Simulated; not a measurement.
BSiH5S: molecular dynamics (part 1 of 2)

System: BSiH5S, SMILES BS[SiH3].
Method: RKS revPBE-d3bjatm/def2-SVP.

The geometry comes from this level: PBE0-D4/def2-TZVP. Figures and captions count atoms from 1; the log counts them from 0 in places.

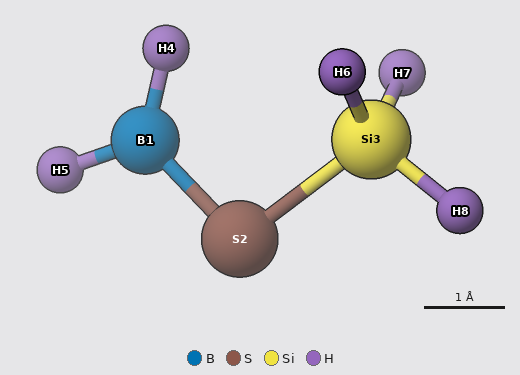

The input geometry (ball-and-stick view, seen at a tilt; atoms are numbered from 1 in the order of the input).

Input file
```yaml
crystal:
  periodic: [false, false, false]
  atoms:
    - {symbol: B, position_ang: [-1.172615, 1.088331, -0.564450]}
    - {symbol: S, position_ang: [-1.243134, -0.439550, 0.335900]}
    - {symbol: Si, position_ang: [0.862860, -0.886042, 0.447332]}
    - {symbol: H, position_ang: [-0.130785, 1.557125, -0.913422]}
    - {symbol: H, position_ang: [-2.211502, 1.621919, -0.803137]}
    - {symbol: H, position_ang: [1.570266, 0.196698, 1.171734]}
    - {symbol: H, position_ang: [1.420685, -1.031522, -0.918390]}
    - {symbol: H, position_ang: [0.996322, -2.163958, 1.188635]}
basis:
  gaussian: {orbitals: def2-SVP}
hamiltonian: {xc: {name: revPBE}, dispersion: d3bjatm}
md: {timestep: 1 fs, n_steps: 50, ensemble: nvt_langevin, temperature: 700, initial_velocities: maxwell_boltzmann, friction: 0.01, seed: 106}
```

Run as:
```bash
dft run in.yaml --threads 2 --pin off --events-out ev --progress --plain --max-ram 4352MiB
```

Log
```
Functional definition: revPBE
  name "revPBE"
  cite "Zhang & Yang, Phys. Rev. Lett. 80, 890 (1998) doi:10.1103/PhysRevLett.80.890"
  cite "Perdew, Burke & Ernzerhof, Phys. Rev. Lett. 77, 3865 (1996) doi:10.1103/PhysRevLett.77.3865"
  parameter kappa = 1.245
  parameter beta = 0.06672455060314922
  exchange = pbe_x(kappa = kappa, mu = beta*pi^2/3)
  correlation = pbe_c(beta = beta)
845 factors; their error is unknown
mean field evaluation 1: about -19458.4411 eV, gradient 2.6e1 eV
mean field evaluation 2: about -19456.1006 eV, gradient 3.7e1 eV
mean field evaluation 4: about -19461.1007 eV, gradient 1.5e0 eV
mean field evaluation 8: about -19461.1097 eV, gradient 2.7e-2 eV
mean field -19461.05387515 eV, -715.1805387357 hartree, gradient 6.3e-5 eV, S^2 0.000000; 0 other end points of the search recorded, 0 dependent functions left out
the calculation of the forces begins
reference -19461.05391656 eV, -715.1805402576 hartree; 20, 20 occupied and 55, 55 virtual orbitals, 845 factors
md step     0: t =     0.00 fs  T =   612.5 K  F+E_penalty+E_count = -19461.46698247 eV  E_kin = 0.633374 eV  (23 SCF iters)
these checks for a lower state are left out or cut short: starts, cluster_reference, orbital_swaps, neighbouring_geometries, increment
845 factors; their error is unknown
mean field evaluation 16: about -19461.0904 eV, gradient 1.8e0 eV
mean field -19461.04364621 eV, -715.1801628291 hartree, gradient 5.7e-6 eV, S^2 0.000000; 0 other end points of the search recorded, 0 dependent functions left out
the calculation of the forces begins
reference -19461.04368767 eV, -715.1801643527 hartree; 20, 20 occupied and 55, 55 virtual orbitals, 845 factors
md step     1: t =     1.00 fs  T =   589.2 K  F+E_penalty+E_count = -19461.45660687 eV  E_kin = 0.609254 eV  (27 SCF iters, 3 dispersion substeps)
[... from here on the SCF iterations and repeated set-up lines of each step are left out, up to the last step ...]
md step     2: t =     2.00 fs  T =   513.4 K  F+E_penalty+E_count = -19461.40274235 eV  E_kin = 0.530873 eV  (27 SCF iters, 3 dispersion substeps)
md step     3: t =     3.00 fs  T =   387.9 K  F+E_penalty+E_count = -19461.33596427 eV  E_kin = 0.401099 eV  (27 SCF iters, 3 dispersion substeps)
md step     4: t =     4.00 fs  T =   360.0 K  F+E_penalty+E_count = -19461.27651168 eV  E_kin = 0.372298 eV  (27 SCF iters, 3 dispersion substeps)
md step     5: t =     5.00 fs  T =   311.1 K  F+E_penalty+E_count = -19461.22295167 eV  E_kin = 0.321741 eV  (27 SCF iters, 3 dispersion substeps)
md step     6: t =     6.00 fs  T =   244.4 K  F+E_penalty+E_count = -19461.17700210 eV  E_kin = 0.252780 eV  (27 SCF iters, 3 dispersion substeps)
md step     7: t =     7.00 fs  T =   200.8 K  F+E_penalty+E_count = -19461.14759546 eV  E_kin = 0.207605 eV  (27 SCF iters, 3 dispersion substeps)
md step     8: t =     8.00 fs  T =   227.5 K  F+E_penalty+E_count = -19461.13984051 eV  E_kin = 0.235289 eV  (27 SCF iters, 3 dispersion substeps)
md step     9: t =     9.00 fs  T =   245.4 K  F+E_penalty+E_count = -19461.14679742 eV  E_kin = 0.253811 eV  (27 SCF iters, 3 dispersion substeps)
md step    10: t =    10.00 fs  T =   260.2 K  F+E_penalty+E_count = -19461.14966041 eV  E_kin = 0.269091 eV  (27 SCF iters, 3 dispersion substeps)
md step    11: t =    11.00 fs  T =   270.0 K  F+E_penalty+E_count = -19461.14941473 eV  E_kin = 0.279184 eV  (27 SCF iters, 3 dispersion substeps)
md step    12: t =    12.00 fs  T =   252.8 K  F+E_penalty+E_count = -19461.16098843 eV  E_kin = 0.261404 eV  (27 SCF iters, 3 dispersion substeps)
md step    13: t =    13.00 fs  T =   335.5 K  F+E_penalty+E_count = -19461.19078015 eV  E_kin = 0.346959 eV  (27 SCF iters, 3 dispersion substeps)
md step    14: t =    14.00 fs  T =   346.5 K  F+E_penalty+E_count = -19461.23056413 eV  E_kin = 0.358309 eV  (27 SCF iters, 3 dispersion substeps)
md step    15: t =    15.00 fs  T =   387.3 K  F+E_penalty+E_count = -19461.27861427 eV  E_kin = 0.400466 eV  (27 SCF iters, 3 dispersion substeps)
md step    16: t =    16.00 fs  T =   414.6 K  F+E_penalty+E_count = -19461.32448267 eV  E_kin = 0.428759 eV  (27 SCF iters, 3 dispersion substeps)
md step    17: t =    17.00 fs  T =   458.8 K  F+E_penalty+E_count = -19461.34588444 eV  E_kin = 0.474480 eV  (25 SCF iters, 3 dispersion substeps)
md step    18: t =    18.00 fs  T =   491.0 K  F+E_penalty+E_count = -19461.33923336 eV  E_kin = 0.507757 eV  (27 SCF iters, 3 dispersion substeps)
md step    19: t =    19.00 fs  T =   485.6 K  F+E_penalty+E_count = -19461.32214693 eV  E_kin = 0.502183 eV  (27 SCF iters, 3 dispersion substeps)
md step    20: t =    20.00 fs  T =   455.5 K  F+E_penalty+E_count = -19461.30065987 eV  E_kin = 0.470973 eV  (27 SCF iters, 3 dispersion substeps)
md step    21: t =    21.00 fs  T =   508.1 K  F+E_penalty+E_count = -19461.28043787 eV  E_kin = 0.525425 eV  (27 SCF iters, 3 dispersion substeps)
md step    22: t =    22.00 fs  T =   520.2 K  F+E_penalty+E_count = -19461.25758630 eV  E_kin = 0.537932 eV  (27 SCF iters, 3 dispersion substeps)
md step    23: t =    23.00 fs  T =   569.0 K  F+E_penalty+E_count = -19461.22199304 eV  E_kin = 0.588396 eV  (27 SCF iters, 3 dispersion substeps)
md step    24: t =    24.00 fs  T =   482.8 K  F+E_penalty+E_count = -19461.15862621 eV  E_kin = 0.499225 eV  (27 SCF iters, 3 dispersion substeps)
md step    25: t =    25.00 fs  T =   437.4 K  F+E_penalty+E_count = -19461.06937571 eV  E_kin = 0.452330 eV  (27 SCF iters, 3 dispersion substeps)
md step    26: t =    26.00 fs  T =   373.7 K  F+E_penalty+E_count = -19460.97864942 eV  E_kin = 0.386434 eV  (27 SCF iters, 3 dispersion substeps)
md step    27: t =    27.00 fs  T =   330.4 K  F+E_penalty+E_count = -19460.94056665 eV  E_kin = 0.341635 eV  (27 SCF iters, 3 dispersion substeps)
md step    28: t =    28.00 fs  T =   389.4 K  F+E_penalty+E_count = -19460.94703017 eV  E_kin = 0.402685 eV  (26 SCF iters, 3 dispersion substeps)
md step    29: t =    29.00 fs  T =   365.0 K  F+E_penalty+E_count = -19460.93618633 eV  E_kin = 0.377464 eV  (27 SCF iters, 3 dispersion substeps)
md step    30: t =    30.00 fs  T =   355.8 K  F+E_penalty+E_count = -19460.90123444 eV  E_kin = 0.367877 eV  (26 SCF iters, 3 dispersion substeps)
md step    31: t =    31.00 fs  T =   346.8 K  F+E_penalty+E_count = -19460.85982640 eV  E_kin = 0.358573 eV  (27 SCF iters, 3 dispersion substeps)
md step    32: t =    32.00 fs  T =   301.7 K  F+E_penalty+E_count = -19460.83249984 eV  E_kin = 0.311944 eV  (28 SCF iters, 3 dispersion substeps)
md step    33: t =    33.00 fs  T =   270.7 K  F+E_penalty+E_count = -19460.82868100 eV  E_kin = 0.279878 eV  (27 SCF iters, 3 dispersion substeps)
md step    34: t =    34.00 fs  T =   317.6 K  F+E_penalty+E_count = -19460.85973082 eV  E_kin = 0.328422 eV  (27 SCF iters, 3 dispersion substeps)
md step    35: t =    35.00 fs  T =   401.9 K  F+E_penalty+E_count = -19460.92233857 eV  E_kin = 0.415614 eV  (27 SCF iters, 3 dispersion substeps)
md step    36: t =    36.00 fs  T =   505.1 K  F+E_penalty+E_count = -19460.99363766 eV  E_kin = 0.522289 eV  (25 SCF iters, 3 dispersion substeps)
md step    37: t =    37.00 fs  T =   528.8 K  F+E_penalty+E_count = -19461.03876028 eV  E_kin = 0.546800 eV  (27 SCF iters, 3 dispersion substeps)
md step    38: t =    38.00 fs  T =   595.4 K  F+E_penalty+E_count = -19461.05702672 eV  E_kin = 0.615644 eV  (27 SCF iters, 3 dispersion substeps)
md step    39: t =    39.00 fs  T =   619.1 K  F+E_penalty+E_count = -19461.10274776 eV  E_kin = 0.640244 eV  (27 SCF iters, 3 dispersion substeps)
md step    40: t =    40.00 fs  T =   733.6 K  F+E_penalty+E_count = -19461.18641538 eV  E_kin = 0.758610 eV  (27 SCF iters, 3 dispersion substeps)
md step    41: t =    41.00 fs  T =   747.2 K  F+E_penalty+E_count = -19461.23748994 eV  E_kin = 0.772652 eV  (27 SCF iters, 3 dispersion substeps)
md step    42: t =    42.00 fs  T =   643.0 K  F+E_penalty+E_count = -19461.22332426 eV  E_kin = 0.664915 eV  (26 SCF iters, 3 dispersion substeps)
md step    43: t =    43.00 fs  T =   588.2 K  F+E_penalty+E_count = -19461.18583547 eV  E_kin = 0.608262 eV  (27 SCF iters, 3 dispersion substeps)
md step    44: t =    44.00 fs  T =   572.0 K  F+E_penalty+E_count = -19461.16218936 eV  E_kin = 0.591486 eV  (27 SCF iters, 3 dispersion substeps)
md step    45: t =    45.00 fs  T =   520.8 K  F+E_penalty+E_count = -19461.14272711 eV  E_kin = 0.538592 eV  (27 SCF iters, 3 dispersion substeps)
md step    46: t =    46.00 fs  T =   497.9 K  F+E_penalty+E_count = -19461.13745274 eV  E_kin = 0.514840 eV  (27 SCF iters, 3 dispersion substeps)
md step    47: t =    47.00 fs  T =   544.8 K  F+E_penalty+E_count = -19461.14052227 eV  E_kin = 0.563395 eV  (27 SCF iters, 3 dispersion substeps)
md step    48: t =    48.00 fs  T =   484.5 K  F+E_penalty+E_count = -19461.13646974 eV  E_kin = 0.500973 eV  (28 SCF iters, 3 dispersion substeps)
md step    49: t =    49.00 fs  T =   444.8 K  F+E_penalty+E_count = -19461.11515203 eV  E_kin = 0.459950 eV  (28 SCF iters, 3 dispersion substeps)
these checks for a lower state are left out or cut short: starts, cluster_reference, orbital_swaps, neighbouring_geometries, increment
845 factors; their error is unknown
mean field -19460.67243523 eV, -715.1665210772 hartree, gradient 9.1e-6 eV, S^2 0.000000; 0 other end points of the search recorded, 0 dependent functions left out
the calculation of the forces begins
reference -19460.67247875 eV, -715.1665226764 hartree; 20, 20 occupied and 55, 55 virtual orbitals, 845 factors
845 factors; their error is unknown
mean field evaluation 416: about -19460.6724 eV, gradient 1.3e-3 eV
mean field -19460.67243523 eV, -715.1665210772 hartree, gradient 8.9e-6 eV, S^2 0.000000; 1 other end points of the search recorded, 0 dependent functions left out
the calculation of the forces begins
reference -19460.67247875 eV, -715.1665226764 hartree; 20, 20 occupied and 55, 55 virtual orbitals, 845 factors
md step    50: t =    50.00 fs  T =   404.4 K  F+E_penalty+E_count = -19461.05459516 eV  E_kin = 0.418176 eV  (25 SCF iters, 3 dispersion substeps)
```

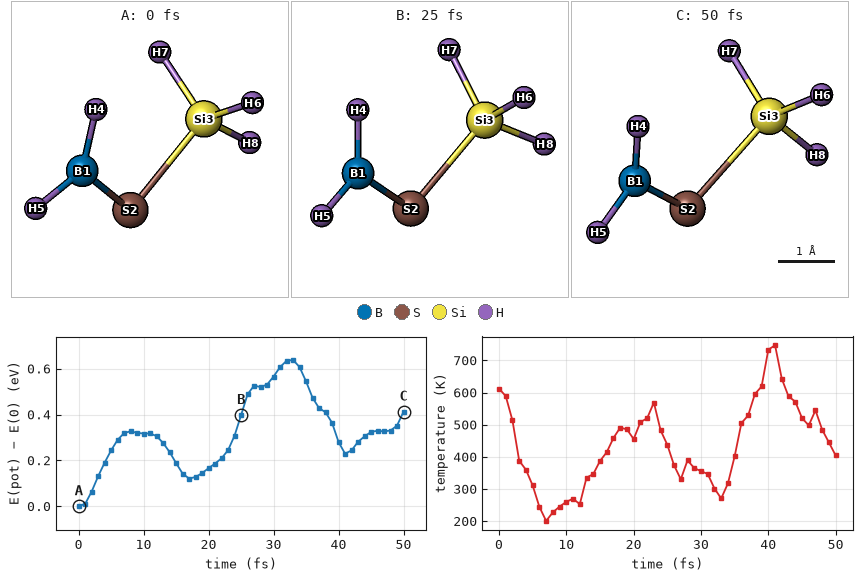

Frames of the molecular dynamics (ball-and-stick, seen at a tilt) above the curves, on which the letters mark them. The trajectory kept here has 51 frames over 50 fs. The temperature starts at 612 K, ranges from 201 to 747 K and averages 474 K over the second half. The potential energy ends 0.412 eV above its first value. After an unweighted best fit of the last frame on the first, the root-mean-square displacement is 0.32 Å, and H7 has moved furthest (0.54 Å).

```
Total energy: -19461.05463868 eV, -715.1805667948 hartree
Atom 0 at    -1.387571     0.999135    -0.768249 Å, force    -1.698407     1.508920     0.130703 eV/Å
Atom 1 at    -1.245510    -0.508091     0.076374 Å, force     1.011614    -1.255798     0.677555 eV/Å
Atom 2 at     0.953009    -0.936938     0.571191 Å, force    -0.364594    -1.471879    -0.994479 eV/Å
Atom 3 at    -0.570540     1.806284    -1.032366 Å, force     0.987213     0.234880    -0.329160 eV/Å
Atom 4 at    -2.570512     1.436297    -0.872561 Å, force     0.709767    -0.666825    -0.166227 eV/Å
Atom 5 at     1.595840     0.106763     1.410982 Å, force     0.126765     0.400200    -0.176547 eV/Å
Atom 6 at     1.769497    -1.488010    -0.707068 Å, force    -0.684146     0.878162     1.065011 eV/Å
Atom 7 at     0.850393    -2.177563     1.462040 Å, force    -0.088211     0.372340    -0.206856 eV/Å
Dipole moment:     0.328920    -0.049583     0.068803 e Å
```

Trajectory as extended XYZ (Å, eV, eV/Å), 25 of the 51 frames kept, from step=0 to step=50
```
8
Properties=species:S:1:pos:R:3:forces:R:3 step=0 time_fs=0.0 energy=-19461.46698 temperature=612.5
B    -1.1726    1.0883   -0.5645    0.0224  -0.0204   0.0101
S    -1.2431   -0.4395    0.3359   -0.5553  -0.2496   0.1858
Si    0.8629   -0.8860    0.4473    0.2090  -0.0553   0.0178
H    -0.1308    1.5571   -0.9134    0.4397   0.1992  -0.1480
H    -2.2115    1.6219   -0.8031   -0.4619   0.2123  -0.0914
H     1.5703    0.1967    1.1717    0.1710   0.2430   0.1695
H     1.4207   -1.0315   -0.9184    0.1364  -0.0392  -0.3113
H     0.9963   -2.1640    1.1886    0.0388  -0.2900   0.1676
8
Properties=species:S:1:pos:R:3:forces:R:3 step=2 time_fs=2.0 energy=-19461.40274 temperature=513.4
B    -1.1721    1.0687   -0.5562   -1.2601   0.8392  -0.2201
S    -1.2425   -0.4368    0.3200   -0.4940  -0.8801   0.5903
Si    0.8653   -0.8767    0.4600    0.4736  -0.6668  -0.3634
H    -0.1510    1.5558   -0.8918    0.7049   0.3984  -0.3152
H    -2.2753    1.5945   -0.7438    0.4773  -0.1055  -0.0721
H     1.5718    0.2197    1.2164    0.0268  -0.1173  -0.1616
H     1.3823   -1.1096   -0.9706   -0.0209   0.2403   0.5962
H     0.9482   -2.2013    1.2000    0.0925   0.2917  -0.0540
8
Properties=species:S:1:pos:R:3:forces:R:3 step=4 time_fs=4.0 energy=-19461.27651 temperature=360.0
B    -1.1773    1.0507   -0.5467   -1.1320   1.7887  -0.6018
S    -1.2435   -0.4363    0.3060   -0.4526  -1.5450   1.0075
Si    0.8652   -0.8678    0.4712    0.4198  -1.3432  -0.4137
H    -0.1424    1.5584   -0.8884    0.1773   0.2163  -0.1999
H    -2.3131    1.5643   -0.6803    0.8163  -0.1185  -0.1921
H     1.5673    0.2129    1.2566    0.0413  -0.1103  -0.2735
H     1.3469   -1.1688   -0.9843    0.0122   0.4307   0.9082
H     0.9189   -2.2214    1.2246    0.1178   0.6813  -0.2347
8
Properties=species:S:1:pos:R:3:forces:R:3 step=6 time_fs=6.0 energy=-19461.17700 temperature=244.4
B    -1.1855    1.0328   -0.5404   -0.3581   2.5750  -0.9375
S    -1.2442   -0.4385    0.2930   -0.4035  -2.2130   1.3817
Si    0.8649   -0.8620    0.4813    0.2119  -1.8264  -0.3304
H    -0.1311    1.5665   -0.8940   -0.4268  -0.0635  -0.0324
H    -2.3183    1.5302   -0.6159    0.5848   0.0911  -0.3742
H     1.5506    0.1982    1.2794    0.1731   0.1112  -0.2046
H     1.3301   -1.2080   -0.9618    0.1074   0.5048   0.8150
H     0.9092   -2.2207    1.2541    0.1112   0.8208  -0.3176
8
Properties=species:S:1:pos:R:3:forces:R:3 step=8 time_fs=8.0 energy=-19461.13984 temperature=227.5
B    -1.1930    1.0220   -0.5369    0.1815   2.8013  -1.0817
S    -1.2454   -0.4427    0.2819   -0.3136  -2.6400   1.6098
Si    0.8640   -0.8610    0.4896    0.0936  -1.7565  -0.0397
H    -0.1494    1.5726   -0.9119   -0.4889  -0.1370   0.0201
H    -2.3052    1.5018   -0.5664    0.0329   0.3871  -0.4936
H     1.5447    0.1939    1.2939    0.1854   0.1784  -0.2119
H     1.3322   -1.2367   -0.9155    0.2290   0.4873   0.4302
H     0.9126   -2.2007    1.2723    0.0801   0.6792  -0.2332
8
Properties=species:S:1:pos:R:3:forces:R:3 step=10 time_fs=10.0 energy=-19461.14966 temperature=260.2
B    -1.1968    1.0182   -0.5381    0.1963   2.5677  -0.9397
S    -1.2462   -0.4492    0.2717   -0.2644  -2.7069   1.6053
Si    0.8621   -0.8633    0.4985   -0.0503  -1.2237   0.3889
H    -0.1968    1.5856   -0.9218    0.0450   0.0012  -0.1118
H    -2.2790    1.5079   -0.5451   -0.5424   0.5441  -0.4995
H     1.5410    0.1890    1.3056    0.1711   0.2368  -0.2188
H     1.3547   -1.2586   -0.8454    0.4164   0.3632  -0.2694
H     0.9224   -2.1598    1.2838    0.0282   0.2176   0.0450
```

Time and hardware: the run behind this (8 atoms in its input) needed 47 s (wall time) on 2 threads of Arm Neoverse V1. The host was shared, and the program was a development build.
